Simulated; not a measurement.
# LiHF₂: infrared lines

LiHF₂ (space group C2/m, No. 12); a = 5.134 Å, b = 2.990 Å, c = 4.769 Å and β = 114.1°. The modes were computed with PBEsol by linear response (a plane-wave cutoff of 1143 eV and 8 × 8 × 6 k-points). Each line is drawn with a width of 6 cm⁻¹, chosen for the plot; the lines are those of transverse modes, and the longitudinal ones of polar modes lie higher.

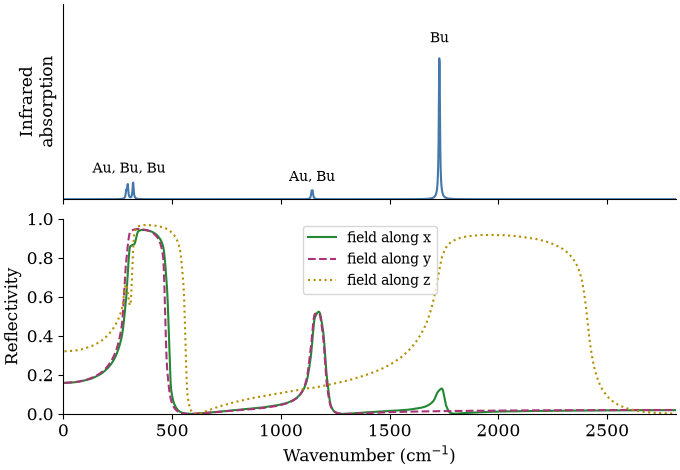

The primitive cell has four atoms, so there are 9 optical modes at the zone centre; they fall on nine frequencies. The strongest infrared line is the Bu one at 1728.4 cm⁻¹. With the field along x more than 80 % of the light is reflected from about 305 to 465 cm⁻¹: the reststrahlen band. The reflectivity treats each mode as an oscillator whose damping is assumed to be 2 % of its frequency.

Whether LiHF₂ takes this structure at room conditions isn't tested here.

The run (DFPT phonons, PBEsol, LiHF2, 4 atoms, k-mesh 8×8×6, cutoff 1142.9 eV) took 83 s on 4 threads of Arm Neoverse V2, shared host.
